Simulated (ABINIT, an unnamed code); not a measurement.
# Quasiparticle gap of BP (P6_3mc) in ABINIT, part 3 of 3

Aim: the G0W0 gap of BP (P6_3mc) on LDA, step by step.

ABINIT 10.8.3.22 (patched build); LDA and many-body steps on it, plane waves. Known limits of the many-body steps: not at the basis limit; coarse k mesh.

So far. Step 3 (Bands along the symmetry lines): The gap is 0.925 eV, as in the run before at this level. Step 4 (Empty states on the mesh, 3×3×2 mesh, 43 bands): On this mesh the gap is 0.925 eV.

### Step 5. Screening, 3×3×2 mesh, 39 bands, screening to 98 eV

The RPA dielectric matrix is built and inverted for each q.

This step: RPA screening on LDA, plane waves, norm-conserving pseudopotentials.

File run.abi:

```
acell 3*1.0 Angstrom
rprim 
  3.188315636131 0.000000000018 0.000000000000
  -1.594157818081 2.761162336164 0.000000000000
  0.000000000000 0.000000000000 5.290073530000
ntypat 2
znucl 5 15
natom 4
typat 1 1 2 2
xred 
  0.666666666667 0.333333333333 0.500407340000
  0.333333333333 0.666666666667 0.000407340000
  0.666666666667 0.333333333333 0.874592660000
  0.333333333333 0.666666666667 0.374592660000
pp_dirpath "pseudos"
pseudos "B.upf, P.upf"
ecut 34
ngkpt 3 3 2
nshiftk 1
shiftk 0 0 0
kptopt 1
chksymbreak 0
istwfk *1
occopt 1
irdwfk 1
optdriver 3
nband 39
ecuteps 3.6
inclvkb 2
awtr 1
symchi 1
indata_prefix "in"
outdata_prefix "out"
tmpdata_prefix "tmp"
```

On the command line:

```sh
abinit run.abi > log
```

Numbers of over 12 decimals in the logs are rounded to 6 here.

Output:

```text
.Version 10.8.3.22 of ABINIT. v10.8.2 released Aug 2026.

 Symmetries : space group P6_3 m c (#186); Bravais hP (primitive hexag.)
[... echo of the input left out ...]
== DATASET  1 ==================================================================
-   mpi_nproc: 1, omp_nthreads: -1 (-1 if OMP is not activated)

--- !DatasetInfo
iteration_state: {dtset: 1, }
dimensions: {natom: 4, nkpt: 6, mband: 39, nsppol: 1, nspinor: 1, nspden: 1, mpw: 2994, }
cutoff_energies: {ecut:  34.0, pawecutdg:  -1.0, }
electrons: {nelect:   1.60000000E+01, charge:   0.00000000E+00, occopt:   1.00000000E+00, tsmear:   1.00000000E-02, }

 SCREENING: Calculation of the susceptibility and dielectric matrices

 Based on a program developped by R.W. Godby, V. Olevano, G. Onida, and L. Reining.
 Incorporated in ABINIT by V. Olevano, G.-M. Rignanese, and M. Torrent.
.Using double precision arithmetic ; gwpc =  8

[... cell and pseudopotentials left out ...]
--------------------------------------------------------------------------------

 ==== K-mesh for the wavefunctions ====
 Number of points in the irreducible wedge :     6
[... list of points left out ...]
 Together with 12 symmetry operations and time-reversal symmetry
 yields    18 points in the full Brillouin Zone.

 ==== Q-mesh for the screening function ====
 Number of points in the irreducible wedge :     6
[... list of points left out ...]
 Together with 12 symmetry operations and time-reversal symmetry
 yields    18 points in the full Brillouin Zone.

 setmesh: FFT mesh size selected  =    18x   18x   36
          total number of points  =        11664

 vcoul_init : cutoff-mode = AUXILIARY_FUNCTION
 q-points for optical limit:   1
     1)      0.000010    0.000020    0.000030

- screening: taking advantage of time-reversal symmetry
- Maximum band index for partially occupied states nbvw = 8
- Remaining bands to be divided among processors   nbcw = 31
- Number of bands treated by each node ~31

 Number of electrons calculated from density =   16.0000; Expected =   16.0000
 average of density, n =  0.050911
 r_s =    1.6738
 omega_plasma =   21.7651 [eV]

 calculating chi0 at frequencies [eV] :
  1    0.000000E+00    0.000000E+00
  2    0.000000E+00    2.176506E+01

--------------------------------------------------------------------------------
  q-point number  1        q = ( 0.000000, 0.000000, 0.000000) [r.l.u.]
--------------------------------------------------------------------------------
[... chi0 elements left out ...]
 For q-point:  0.000010 0.000020 0.000030
  dielectric constant =  12.9635
  dielectric constant without local fields =  14.2782

  Average fulfillment of the sum rule on Im[epsilon] for q-point    1 :     57.09  [%]
[... wings left out ...]
  q-point number  2        q = ( 0.333333, 0.000000, 0.000000) [r.l.u.]
--------------------------------------------------------------------------------
[... chi0 elements left out ...]
  Average fulfillment of the sum rule on Im[epsilon] for q-point    2 :     67.79  [%]

 [... 4 further q-points ...]
```

The job ended (1 MPI rank of Arm Neoverse N1, shared host).

This step gave:

```yaml
eps_infinity_with_local_fields_on_this_mesh_along_the_program_s_q_direction: 12.96
the_same_without_local_fields: 14.28
plasma_frequency: 21.77 eV
plane_waves_in_the_screening_matrix: 99
```

Local fields lower ε∞ by 9 %. On a Γ-centred mesh this coarse the value itself is usually too large, while a short band sum pulls it down.

### Step 6. Self-energy, 3×3×2 mesh, 39 bands, screening to 98 eV

The self-energy is evaluated for the states that the input lists, and the levels follow from it, in one-shot runs by the linearised quasiparticle equation.

This step: G0W0 on LDA, plane waves, norm-conserving pseudopotentials.

run.abi: that of step 5 with these lines changed.

```diff
@@ -25,8 +25,17 @@
 irdwfk 1
-optdriver 3
+optdriver 4
 nband 39
+gwcalctyp 0
+ecutsigx 34
+symsigma 1
+nkptgw 2
+kptgw 
+  0.0000000000 0.0000000000 0.0000000000
+  0.3333333333 0.3333333333 0.0000000000
+bdgw 
+  7 10
+  6 11
 ecuteps 3.6
-inclvkb 2
-awtr 1
-symchi 1
+irdscr 1
+ppmodel 1
 indata_prefix "in"
```

On the command line:

```sh
abinit run.abi > log
```

Output:

```text
.Version 10.8.3.22 of ABINIT. v10.8.2 released Aug 2026.

 Symmetries : space group P6_3 m c (#186); Bravais hP (primitive hexag.)
[... echo of the input left out ...]
== DATASET  1 ==================================================================
-   mpi_nproc: 1, omp_nthreads: -1 (-1 if OMP is not activated)

--- !DatasetInfo
iteration_state: {dtset: 1, }
dimensions: {natom: 4, nkpt: 6, mband: 39, nsppol: 1, nspinor: 1, nspden: 1, mpw: 2994, }
cutoff_energies: {ecut:  34.0, pawecutdg:  -1.0, }
electrons: {nelect:   1.60000000E+01, charge:   0.00000000E+00, occopt:   1.00000000E+00, tsmear:   1.00000000E-02, }

 SIGMA: Calculation of the GW corrections

 Based on a program developped by R.W. Godby, V. Olevano, G. Onida, and L. Reining.
 Incorporated in ABINIT by V. Olevano, G.-M. Rignanese, and M. Torrent.
.Using double precision arithmetic ; gwpc =  8

[... cell and pseudopotentials left out ...]
--------------------------------------------------------------------------------

 ==== K-mesh for the wavefunctions ====
 Number of points in the irreducible wedge :     6
[... list of points left out ...]
 Together with 12 symmetry operations and time-reversal symmetry
 yields    18 points in the full Brillouin Zone.

 ==== Q-mesh for screening function ====
 Number of points in the irreducible wedge :     6
[... list of points left out ...]
 Together with 12 symmetry operations and time-reversal symmetry
 yields    18 points in the full Brillouin Zone.

 vcoul_init : cutoff-mode = AUXILIARY_FUNCTION
 q-points for optical limit:   1
     1)      0.000010    0.000020    0.000030
 setmesh: FFT mesh size selected  =    27x   27x   54
          total number of points  =        39366

 Number of electrons calculated from density =   16.0000; Expected =   16.0000
 average of density, n =  0.050911
 r_s =    1.6738
 omega_plasma =   21.7651 [eV]

 === KS Band Gaps ===
  >>>> For spin  1
   Minimum direct gap =   2.7295 [eV], located at k-point      :   0.0000  0.0000  0.0000
   Fundamental gap    =   0.9250 [eV], Top of valence bands at :   0.0000  0.0000  0.0000
                                       Bottom of conduction at :   0.3333  0.3333  0.0000
 SIGMA fundamental parameters:
 PLASMON POLE MODEL  1
 number of plane-waves for SigmaX                 2973
 number of plane-waves for SigmaC and W             99
 number of plane-waves for wavefunctions          2973
 number of bands                                    39
 number of independent spin polarizations            1
 number of spinorial components                      1
 number of k-points in IBZ                           6
 number of q-points in IBZ                           6
 number of symmetry operations                      12
 number of k-points in BZ                           18
 number of q-points in BZ                           18
 number of frequencies for dSigma/dE                 9
 frequency step for dSigma/dE [eV]                0.25
 number of omega for Sigma on real axis              0
 max omega for Sigma on real axis  [eV]           0.00
 zcut for avoiding poles [eV]                     0.10

 EPSILON^-1 parameters (SCR file):
 dimension of the eps^-1 matrix on file             99
 dimension of the eps^-1 matrix used                99
 number of plane-waves for wavefunctions          2973
 number of bands                                    39
 number of q-points in IBZ                           6
 number of frequencies                               2
 number of real frequencies                          1
 number of imag frequencies                          1

 matrix elements of self-energy operator (all in [eV])

 Perturbative Calculation

--- !SelfEnergy_ee
iteration_state: {dtset: 1, }
kpoint     : [   0.000,    0.000,    0.000, ]
spin       : 1
KS_gap     :    2.730
QP_gap     :    3.536
Delta_QP_KS:    0.807
data: !SigmaeeData |
     Band     E0 <VxcDFT>   SigX SigC(E0)      Z dSigC/dE  Sig(E)    E-E0       E
        7   7.603 -13.385 -15.355   2.228   0.800  -0.250 -13.178   0.206   7.809
        8   7.603 -13.385 -15.355   2.228   0.800  -0.250 -13.178   0.206   7.809
        9  10.332 -11.841  -6.800  -3.780   0.804  -0.244 -10.827   1.013  11.346
       10  10.332 -11.841  -6.800  -3.780   0.804  -0.244 -10.827   1.013  11.346

--- !SelfEnergy_ee
iteration_state: {dtset: 1, }
kpoint     : [   0.333,    0.333,    0.000, ]
spin       : 1
KS_gap     :    5.738
QP_gap     :    6.651
Delta_QP_KS:    0.913
data: !SigmaeeData |
     Band     E0 <VxcDFT>   SigX SigC(E0)      Z dSigC/dE  Sig(E)    E-E0       E
        6   2.580 -12.132 -15.354   3.186   0.780  -0.283 -12.161  -0.028   2.552
        7   2.580 -12.132 -15.354   3.186   0.780  -0.283 -12.161  -0.028   2.552
        8   2.790 -12.129 -15.324   3.129   0.783  -0.278 -12.181  -0.052   2.738
        9   8.528 -10.277  -5.701  -3.526   0.820  -0.220  -9.416   0.861   9.389
       10  14.875 -12.471  -5.829  -4.997   0.780  -0.282 -11.188   1.283  16.158
       11  14.875 -12.471  -5.829  -4.997   0.780  -0.282 -11.188   1.283  16.158

== END DATASET(S) ==============================================================
================================================================================

 -outvars: echo values of variables after computation  --------
           etotal      0.0000000000E+00
            nband          39
             nkpt           6
          spgroup         186
 [... the other variables as echoed above ...]

 Calculation completed.
```

Hardware: 1 MPI rank.

Numbers from this step:

| Property | Result |
| --- | --- |
| G0W0 gap on the points computed | 1.580 eV |
| starting gap on the mesh | 0.9249 eV |
| k of the valence top | 0, 0, 0 |
| k of the conduction bottom | 0.3333, 0.3333, 0 |
| Z at the valence top | 0.8 |
| Z at the conduction bottom | 0.82 |
| least direct G0W0 gap on the computed points | 3.537 eV |

The gap on the mesh goes from 0.92 eV to 1.58 eV, a correction of +0.66 eV.

Limits: finite bands, cutoff and mesh; coarse k mesh. v1 is the top filled band, c1 the lowest empty one. The levels before and after the correction (eV, zero at the valence-band top of each column):

|  | conduction bottom | valence top |
| --- | --- | --- |
| Kohn-Sham | 0.92 | 0.00 |
| G0W0 | 1.58 | 0.00 |

|  | level | energy (eV) |
| --- | --- | --- |
| Kohn-Sham | Γ v2-v1 | 0.000 |
| Kohn-Sham | Γ c1-c2 | 2.730 |
| Kohn-Sham | (0.333 0.333 0) v3-v2 | -5.023 |
| Kohn-Sham | (0.333 0.333 0) v1 | -4.813 |
| Kohn-Sham | (0.333 0.333 0) c1 | 0.925 |
| Kohn-Sham | (0.333 0.333 0) c2-c3 | 7.272 |
| G0W0 | Γ v2-v1 | 0.000 |
| G0W0 | Γ c1-c2 | 3.537 |
| G0W0 | (0.333 0.333 0) v3-v2 | -5.257 |
| G0W0 | (0.333 0.333 0) v1 | -5.071 |
| G0W0 | (0.333 0.333 0) c1 | 1.580 |
| G0W0 | (0.333 0.333 0) c2-c3 | 8.349 |

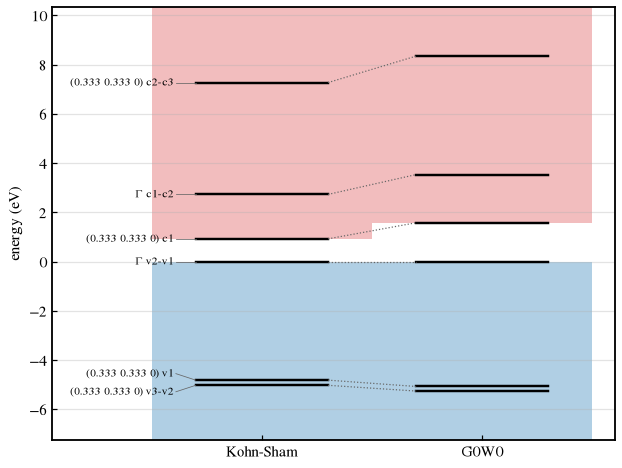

Levels before and after the correction. Shaded: valence and conduction bands.

### Step 8. Outcome

| Quantity | Value |
| --- | --- |
| LDA gap | 0.92 eV, indirect |
| G0W0 gap on the mesh | 1.58 eV |
| GW settings | 3×3×2 mesh, 39 bands, screening to 98 eV, Godby-Needs plasmon pole |
| known limits | not at the basis limit; coarse k mesh |

In words: G0W0 moves the gap on the mesh from 0.92 eV to 1.58 eV (+0.66 eV), with Z of 0.80 and 0.82 at the edges. Local fields lower the RPA ε∞ on this mesh from 14.28 to 12.96; a Γ-centred mesh this coarse tends to raise both, most where the direct gap is narrow, while a short band sum lowers them. Only 2 of the mesh's irreducible points were corrected, so a valley elsewhere could overtake. The dearest step here is «bands along the symmetry lines». Bands and cutoff are finite, so the gap is not at the basis limit. The miss can reach some tenths of an eV and take either sign; the mesh is an error of its own. In the G0W0 run levels were corrected at 2 k points alone, so a gap called «on the mesh» is the least over those, and an edge elsewhere would be missed. The 3×3×2 mesh is coarse for this cell, which bears on the long-range parts of exchange and screening.

[Paths, hosts, dates, memory and timing lines, banners, echoed tables and standing remarks are left out of the program output.]

[Logs are printed without paths, hosts, clocks, repeated set-up lines and the standing remarks that a program may print on its own settings, such as how far it seeks lower states.]

[Runs of the session that timed out or met a known fault of the program may be left out.]

[Hosts, paths, dates, database ids (printed as entryN), source tags and the programs' standing remarks are cut or masked in the printed files.]

[G0W0 gaps are taken among the corrected bands and points alone; a level outside them can change the order at an edge.]

[Where the unnamed code stands beside ABINIT at settings called matched, ABINIT's density can come from a denser mesh and the files from another edition; pairs whose starting gaps differed by over 0.03 eV were left out, so agreement reads better than it is.]
